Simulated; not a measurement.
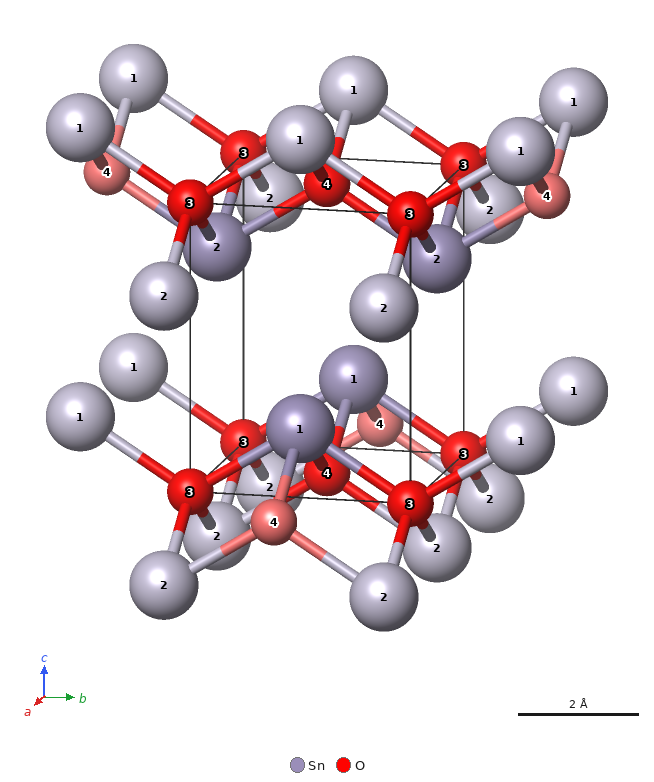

*The structure (ball-and-stick view of the cell of the calculation, seen slightly off an axis; neighbours outside the cell are drawn fainter; atoms are numbered from 1 in the order of the input).*

Near neighbours in the crystal (not all of them lie inside the picture): Sn has 4 O at 2.24 Å; O has 4 Sn at 2.24 Å.

# SnO: field-gradient calculation

- system: SnO (4 atoms in the cell)
- method: DFT, PBE, PAW with the program's default frozen-core files, scalar-relativistic, no spin polarisation

The structure derives from an entry of the Crystallography Open Database. It belongs to a series of runs on one base structure; here: zz strain of +3 %, PAW files. Figures and captions count atoms from 1; the log counts them from 0 in places.

What the program printed:
```
Sn: output.efg is read without spin–orbit coupling, which moves field gradients at and beside such atoms by some per cent and up to a factor of two; PAW files take it under magnetization.noncollinear and magnetization.spin_orbit
Engine: dft, x86_64-unknown-linux-gnu
Pseudopotentials: kind: paw
Pseudopotential: Sn, paw, valence charge 14, recommended cutoff 420 eV (normal), Sn.paw
Pseudopotential: O, paw, valence charge 6, recommended cutoff 420 eV (normal), O.paw
Functional definition: PBE
  parameter kappa = 0.804
  parameter beta = 0.06672455060314922
  exchange = pbe_x(kappa = kappa, mu = beta*pi^2/3)
  correlation = pbe_c(beta = beta)
Crystal: 4 atoms, lattice volume = 72.003 Å³
Basis set: ecut = 420 eV, 1401 PW (Γ), exchange–correlation on 54×54×72 points (8 copies of the dense FFT grid, shifted against one another)
Bands: 24, of which v1, the nominal top of the filled ones, is band 20 counted from 1 (19 counted from 0)
Symmetry: 16 space group operations
Space group: P4/nmm (ITA 129), of the structure as read, at distance tolerance 4.2e-5 Å
k-points: 60 of 384
Non-local potential: Sn, projectors of the file, l = 0: 2, l = 1: 2, l = 2: 2, l = 3: 2
Non-local potential: O, projectors of the file, l = 0: 2, l = 1: 2, l = 2: 1
PAW form: soft (Blöchl's): semilocal exchange-correlation on the pseudo side does not see the compensation charge
PAW one-centre angular grid: Sn, 590 points (default); XC on 64 Gauss nodes
PAW one-centre angular grid: O, 110 points (default); XC on 64 Gauss nodes
Initial density: superposition of atomic densities (neutral atoms: chi_scale 0, normalization atom), corrected by the library's trained network
Initial wavefunctions: pseudopotential atomic-orbital guess
Functional: x = pbe(κ = 0.804, μ = 0.2195149727645171), c = pbe(β = 0.06672455060314922)
SCF iter   1: F=—  HF=-13183.375253 eV  |F-HF|=—  |Δ(HF+E_count)|=         —  Δρ=1.43e-3  dr2=9.63e-4  ethr=1.77e-3  ⟨swp⟩=6.2  Hψ=6809  notcnv=0
preconditioner: auto → Resta (q_TF=auto, 2.474 Å⁻¹)  ε∞=3.4  [insulator: Δε(μ)=0.057 eV  Ē_g=17.984 eV  σ=0.010 eV  W_gap=0.50  n_scr=18 (ndim 8)  ℏωp=27.7 eV  f_vac=0.023  D(μ)=0.34/eV (n_scr^D=0)  ε∞_Penn≈3.4]
SCF iter   2: F=—  HF=-13183.374962 eV  |F-HF|=—  |Δ(HF+E_count)|=   2.91e-4  Δρ=8.78e-4  dr2=3.31e-4  ethr=2.41e-6  ⟨swp⟩=2.2  Hψ=3363  notcnv=0
SCF iter   3: F=—  HF=-13183.375306 eV  |F-HF|=—  |Δ(HF+E_count)|=   3.45e-4  Δρ=2.92e-4  dr2=4.23e-5  ethr=8.28e-7  ⟨swp⟩=2.0  Hψ=2880  notcnv=0
SCF iter   4: F=—  HF=-13183.375296 eV  |F-HF|=—  |Δ(HF+E_count)|=   1.01e-5  Δρ=1.06e-4  dr2=6.91e-6  ethr=1.06e-7  ⟨swp⟩=3.0  Hψ=2709  notcnv=0
SCF iter   5: F=—  HF=-13183.375300 eV  |F-HF|=—  |Δ(HF+E_count)|=   3.70e-6  Δρ=1.32e-4  dr2=1.14e-5  ethr=1.73e-8  ⟨swp⟩=2.1  Hψ=2650  notcnv=0
SCF iter   6: F=—  HF=-13183.375297 eV  |F-HF|=—  |Δ(HF+E_count)|=   2.81e-6  Δρ=1.95e-5  dr2=2.21e-7  ethr=1.73e-8  ⟨swp⟩=2.1  Hψ=2083  notcnv=0
SCF iter   7: F=-13183.375297 eV  HF=-13183.375297 eV  |F-HF|=1.61e-8  |Δ(HF+E_count)|=   1.12e-7  Δρ=5.46e-6  dr2=3.07e-8  ethr=2.50e-10  ⟨swp⟩=10.3  Hψ=11058  notcnv=0
SCF 1 converged in 7 iterations: F = -13183.375297 eV  dr2 = 3.07e-8
  greatest PAW one-centre occupation: 0.993 electrons in one spin orbital (limit 2), on the Sn atom at site 1 (counted from 0), in its partial waves of l = 2
SCF converged after 7 iterations
Free energy (F): -13183.375297 eV
Harris-Foulkes:  -13183.375297 eV  (|F-HF|=1.61e-8)
Internal energy: -13183.375192 eV  (E = F + TS)
E sigma→0 (E₀):  -13183.375245 eV
Entropy (-TS):   -0.000105 eV (-0.026 meV/atom)
Fermi energy:    9.643271 eV
--- Per-component energies (eV) ---
  E_band       = -197.179579
  E_kinetic    = 723.223178
  E_local      = -2734.462891  (includes V_loc(G=0)·N_el)
  E_nonlocal   = 32.020663
  E_hartree    = 1472.068396
  E_xc         = -912.732359
  E_vxc        = -380.307539  (∫ρ·V_xc dr)
  E_paw        = -8588.849900  (= ΣΔE_a)
  E_vpaw       = -781.792090  (= ΣTr[D̂ρ^β])
  E_aug_tail   = 0.004833  (compensation charges beyond the density's cutoff)
  E_ewald      = -3174.647112
  E_smearing   = -0.000105  (= −TS)
  E_closure    = 0.000000  (closes the sum)
  Σ components = -13183.375297   (vs F -13183.375297, Δ=0.00e0)
--- Forces (eV/Å), atoms counted from 1 ---
  atom   1  Sn     0.00000000     0.00000000    -0.20461212
  atom   2  Sn     0.00000000     0.00000000     0.20461212
  atom   3  O      0.00000000     0.00000000     0.00000000
  atom   4  O      0.00000000     0.00000000     0.00000000
  max |Σ_I F_I| component: 1.39e-16 eV/Å
--- Stress (GPa, compression-positive) ---
        2.641764       0.000000       0.000000
        0.000000       2.641764       0.000000
        0.000000       0.000000      -0.149335
  P = ⅓ Tr σ = 1.7114 GPa (17.114 kbar)
--- PAW observables at the nuclei: V_zz in 10²¹ V/m², potentials from the cell's mean, atoms counted from 1 ---
  atom   1  Sn V_zz =   -18.023689   η = 0.0000   by run symmetry: allowed
            electrostatic potential = -8172.670353 V   contact ρ = 1236422.403819 e/Å³
  atom   2  Sn V_zz =   -18.023689   η = 0.0000   by run symmetry: allowed
            electrostatic potential = -8172.670353 V   contact ρ = 1236422.403819 e/Å³
  atom   3  O  V_zz =    +1.004632   η = 0.0000   by run symmetry: allowed
            electrostatic potential = -625.313926 V   contact ρ = 2159.273763 e/Å³
  atom   4  O  V_zz =    +1.004632   η = 0.0000   by run symmetry: allowed
            electrostatic potential = -625.313926 V   contact ρ = 2159.273763 e/Å³
--- Band table (eV; the first three rows and the last of 60) ---
  k-point 0: bands = ["-12.3597", "-11.9887", "-11.9676", "-11.9676", "-11.9426", "-11.9167", "-11.8971", "-11.8669", "-11.8550", "-11.8550", "-10.4347", "-7.8763", "1.9055", "2.8723", "3.5694", "3.5694", "6.2164", "6.6515", "6.6515", "9.6474", "11.7195", "13.9032", "14.2336", "14.2336"]
  k-point 1: bands = ["-12.3562", "-11.9922", "-11.9620", "-11.9620", "-11.9401", "-11.9134", "-11.8997", "-11.8699", "-11.8612", "-11.8612", "-10.4276", "-7.8764", "1.2913", "3.5933", "3.5933", "3.7614", "6.2028", "6.6471", "6.6471", "9.3046", "11.5258", "13.5324", "13.5324", "14.0103"]
  k-point 2: bands = ["-12.3491", "-11.9995", "-11.9480", "-11.9480", "-11.9336", "-11.9062", "-11.9048", "-11.8780", "-11.8763", "-11.8763", "-10.4133", "-7.8767", "0.6961", "3.6420", "3.6420", "5.1519", "6.1759", "6.6379", "6.6379", "8.2818", "11.4709", "12.8467", "12.8467", "13.6872"]
  k-point 59: bands = ["-12.2799", "-12.2799", "-11.9555", "-11.9555", "-11.9206", "-11.9206", "-11.8877", "-11.8877", "-11.8505", "-11.8505", "-8.7300", "-8.7300", "0.8389", "0.8389", "4.1393", "4.1393", "6.9146", "6.9146", "7.2887", "7.2887", "11.8300", "11.8300", "13.3920", "13.3920"]
```

File rho_z.tsv:
```
# z_ang	rho[e/angstrom^3]
# format = dft-planar-average/11
# lattice	3.802000000	0.000000000	0.000000000
# lattice	0.000000000	3.802000000	0.000000000
# lattice	0.000000000	0.000000000	4.981080000
# sites	4
# site	50	0.000000000	1.901000000	1.187987580
# site	50	1.901000000	0.000000000	3.793092420
# site	8	0.000000000	0.000000000	0.000000000
# site	8	1.901000000	1.901000000	0.000000000
0.000000	1.027537e0
0.138363	9.705144e-1
0.276727	8.236528e-1
0.415090	6.555415e-1
0.553453	5.507310e-1
0.691817	5.552580e-1
0.830180	6.557003e-1
0.968543	7.976825e-1
1.106907	9.011117e-1
1.245270	8.973937e-1
1.383633	7.772037e-1
1.521997	5.924944e-1
1.660360	4.123378e-1
1.798723	2.777911e-1
1.937087	1.936059e-1
2.075450	1.459711e-1
2.213813	1.201280e-1
2.352177	1.071777e-1
2.490540	1.031694e-1
2.628903	1.071777e-1
2.767267	1.201280e-1
2.905630	1.459711e-1
3.043993	1.936059e-1
3.182357	2.777911e-1
3.320720	4.123378e-1
3.459083	5.924944e-1
3.597447	7.772037e-1
3.735810	8.973937e-1
3.874173	9.011117e-1
4.012537	7.976825e-1
4.150900	6.557003e-1
4.289263	5.552580e-1
4.427627	5.507310e-1
4.565990	6.555415e-1
4.704353	8.236528e-1
4.842717	9.705144e-1
```

File v_z.tsv:
```
# z_ang	v_es[eV]	v_tot[eV]
# format = dft-planar-average/11
# xc	pbe
# density_cutoff_ev	1680
# datasets	Sn=:simpson_from_first_knot:soft	O=:simpson_from_first_knot:soft
# lattice	3.802000000	0.000000000	0.000000000
# lattice	0.000000000	3.802000000	0.000000000
# lattice	0.000000000	0.000000000	4.981080000
# sites	4
# site	50	0.000000000	1.901000000	1.187987580
# site	50	1.901000000	0.000000000	3.793092420
# site	8	0.000000000	0.000000000	0.000000000
# site	8	1.901000000	1.901000000	0.000000000
0.000000	1.339986e0	-1.141341e1
0.138363	1.572868e0	-1.107887e1
0.276727	2.204499e0	-1.015869e1
0.415090	3.178633e0	-8.791764e0
0.553453	4.717228e0	-6.869957e0
0.691817	6.385898e0	-4.927067e0
0.830180	7.378693e0	-3.812780e0
0.968543	8.152684e0	-2.991967e0
1.106907	8.677679e0	-2.366450e0
1.245270	8.708822e0	-2.086300e0
1.383633	8.298238e0	-2.075435e0
1.521997	7.689807e0	-2.126896e0
1.660360	7.270657e0	-1.918861e0
1.798723	7.358546e0	-1.231293e0
1.937087	8.060098e0	-5.686772e-2
2.075450	9.157836e0	1.340762e0
2.213813	1.020793e1	2.554162e0
2.352177	1.083731e1	3.269226e0
2.490540	1.102251e1	3.482573e0
2.628903	1.083731e1	3.269226e0
2.767267	1.020793e1	2.554162e0
2.905630	9.157836e0	1.340762e0
3.043993	8.060098e0	-5.686772e-2
3.182357	7.358546e0	-1.231293e0
3.320720	7.270657e0	-1.918861e0
3.459083	7.689807e0	-2.126896e0
3.597447	8.298238e0	-2.075435e0
3.735810	8.708822e0	-2.086300e0
3.874173	8.677679e0	-2.366450e0
4.012537	8.152684e0	-2.991967e0
4.150900	7.378693e0	-3.812780e0
4.289263	6.385898e0	-4.927067e0
4.427627	4.717228e0	-6.869957e0
4.565990	3.178633e0	-8.791764e0
4.704353	2.204499e0	-1.015869e1
4.842717	1.572868e0	-1.107887e1
```

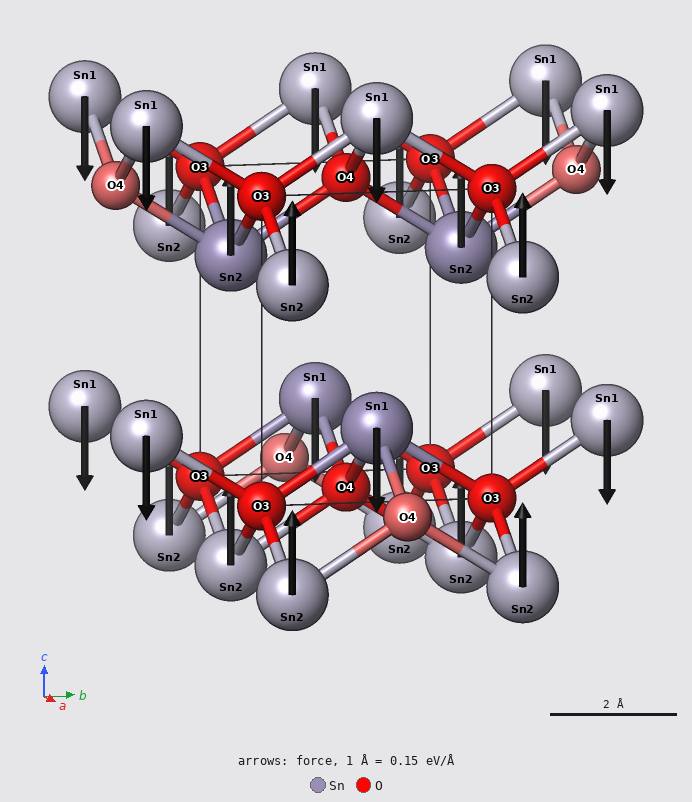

*Forces on the atoms as black arrows (ball-and-stick view of the cell of the calculation, seen slightly off an axis; neighbours outside the cell are drawn fainter; atoms are numbered from 1 in the order of the input).*

The largest act on Sn1, Sn2 (0.20 eV/Å). The geometry is not a stationary point of this energy.

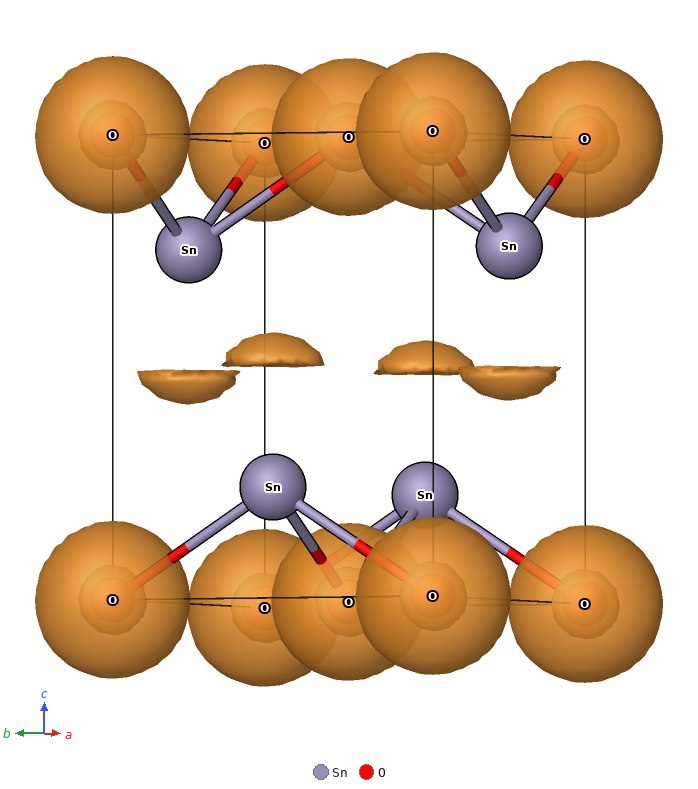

*Isosurface of the ELF at 0.7 (orange), seen at an oblique angle. Only the valence region is drawn (cores and ρ < 0.01 e/Å³ removed). Sticks mark near contacts. The outline is the cell set on symmetry axes.*

Along the contacts the grid gives the following. Sn–O (2.24 Å): the ELF is about 0.20 at the midpoint. Core electrons are frozen (PAW), so the fields are smoothed inside the atomic spheres.

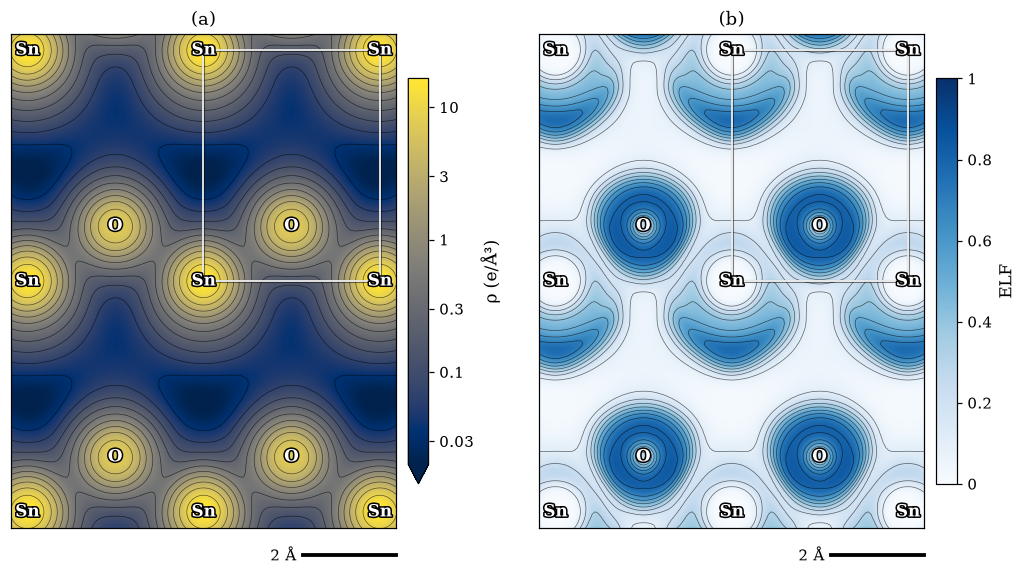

*(a) valence electron density; (b) electron localisation function on the (100) plane of the conventional cell.*

Atoms in the plane: Sn and O. Sn–O (2.24 Å): the density is about 0.46 e/Å³ at the midpoint; the ELF is about 0.20 at the midpoint. Away from the nuclei the density in this plane falls to 0.02 e/Å³ at its lowest.

This output came from the following input.

The input:
```yaml
crystal:
  lattice:
    - [3.802, 0.0, 0.0]
    - [0.0, 3.802, 0.0]
    - [0.0, 0.0, 4.98108]
  atoms:
    - { symbol: Sn, position: [0.0, 0.5, 0.2385] }
    - { symbol: Sn, position: [0.5, 0.0, 0.7615] }
    - { symbol: O, position: [0.0, 0.0, 0.0] }
    - { symbol: O, position: [0.5, 0.5, 0.0] }
kpoints:
  mp_grid: { grid: [8, 8, 6] }
scf:
  occupations: { method: fermi_dirac, width: 0.01 }
hamiltonian:
  xc: pbe
  pseudopotentials: { kind: paw }
output:
  forces: true
  stress: true
  eigenvalues: true
  efg: { contact_densities: true }
  write_density: true
  write_potential: true
  elf: true
  volumetric_format: npy
```

Command:
```bash
dft run input.yaml --threads 1 --pin off --max-ram 4096MiB --backend cpu --events-out ev --progress --plain --runs-dir out
```

Results in brief:

| quantity | value |
| --- | --- |
| outcome | converged |
| space group (tolerance 0.01 Å) | P4/nmm (129) |
| electrons treated | 40 |
| free energy | −13183.3753 eV |
| Fermi energy | 9.643 eV |
| pressure | 1.71 GPa |
| field gradient V_zz (10²¹ V/m²) | Sn −18.02, Sn −18.02, O 1.00, O 1.00 |
| largest force (length of the vector) | 0.205 eV/Å |
| hardware | 1 thread of Intel Xeon @ 3.00GHz (Skylake/Cascade Lake), 12 GiB of memory available, shared host |
| wall time | 8.5 s |
| peak memory | 0.47 GiB |

Remarks:

The program warns: the field gradients leave out spin–orbit coupling.
